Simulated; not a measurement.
# Valence photoemission of TlC₆OF₅: which shell makes which peak

TlC₆OF₅ in the triclinic space group P1̄; a = 4.182 Å, b = 9.209 Å, c = 9.710 Å, α = 107.1°, β = 101.9° and γ = 90.8°. Calculated with the PBE functional (a plane-wave cutoff of 420 eV and 6 × 4 × 4 k-points); the density of states was taken on 10 × 4 × 4 k-points. Each shell's density of states is weighted with its atomic cross section and its angular factor (linearly polarised light, analyser at 0°) and broadened (Gaussian of 0.45 eV, Lorentzian of 0.05 eV growing by 0.05 eV per eV of depth).

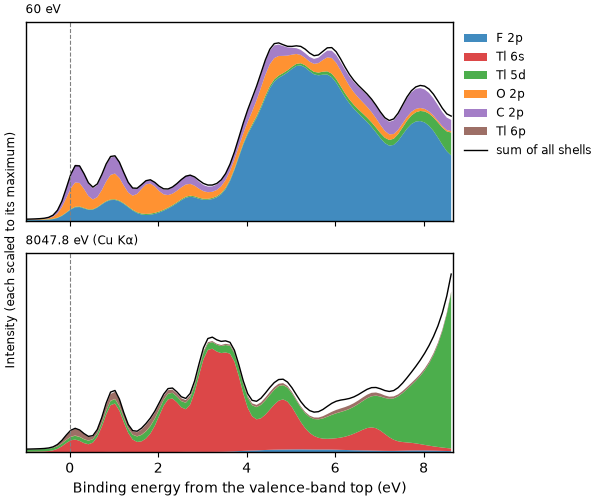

At 60 eV the plotted intensity is mostly F 2p (71 %) with O 2p (13 %) and C 2p (11 %). At 8047.8 eV the plotted intensity is a mix of Tl 6s (49 %) and Tl 5d (37 %). The share of Tl 6s grows the most on going to the higher photon energy. Between 60 and 8047.8 eV the cross section per electron falls by a factor of 5.1 × 10⁶ for F 2p and of 760 for Tl 6s. Other strong lines lie outside the plot: Tl 5d at 9.9 eV and F 2s at 26.2 eV (with 8047.8 eV photons). Measured levels of such inner shells lie deeper. Spin–orbit coupling, left out here, splits the Tl 5d line. With the lifetime broadening chosen here, their tails reach into the plot and count in the shares. Deeper filled states (mostly C 2p, near 11.2 eV and mostly C 2s, near 17.1 eV) aren't shown.

Kohn–Sham levels stand in for ionisation energies here, which is an approximation. Spin–orbit coupling is left out. It splits the 6p states of Tl by over 1 eV, so the real states there look different. The Tl 5d level splits in two as well.

Cost of the run (SCF, bands and DOS, PBE, TlC6OF5, 26 atoms, k-mesh 6×4×4, cutoff 420 eV, dense mesh 10×4×4): 1.8 min of wall time on 4 threads of AMD EPYC 7B13 (Zen 3), shared host.
